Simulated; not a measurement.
# Which axis? Three views of SnO

SnO, tetragonal, space group P4/nmm (No. 129); a = 3.804 Å and c = 4.749 Å. Cell and atoms were relaxed with PBEsol.

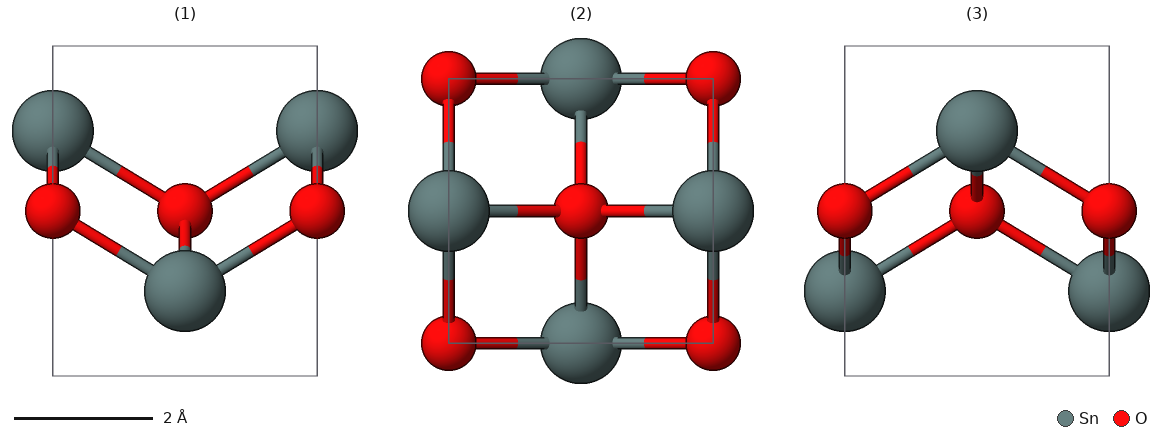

## Exercises

1. Which panel looks down c?

## Answers

1. Panel (2). Down c the outline of a tetragonal cell is a square, 3.80 Å on a side. The other two show rectangles of 3.80 by 4.75 Å.

Atoms that lie behind one another merge in such a view: the 9 balls drawn show at 6 places down a, 6 places down b and 9 places down c.

Measured cost: 75 s on 4 threads of Arm Neoverse V1, shared host (cell relaxation, PBEsol, SnO, 8 atoms, k-mesh 10×10×4, cutoff 420 eV).
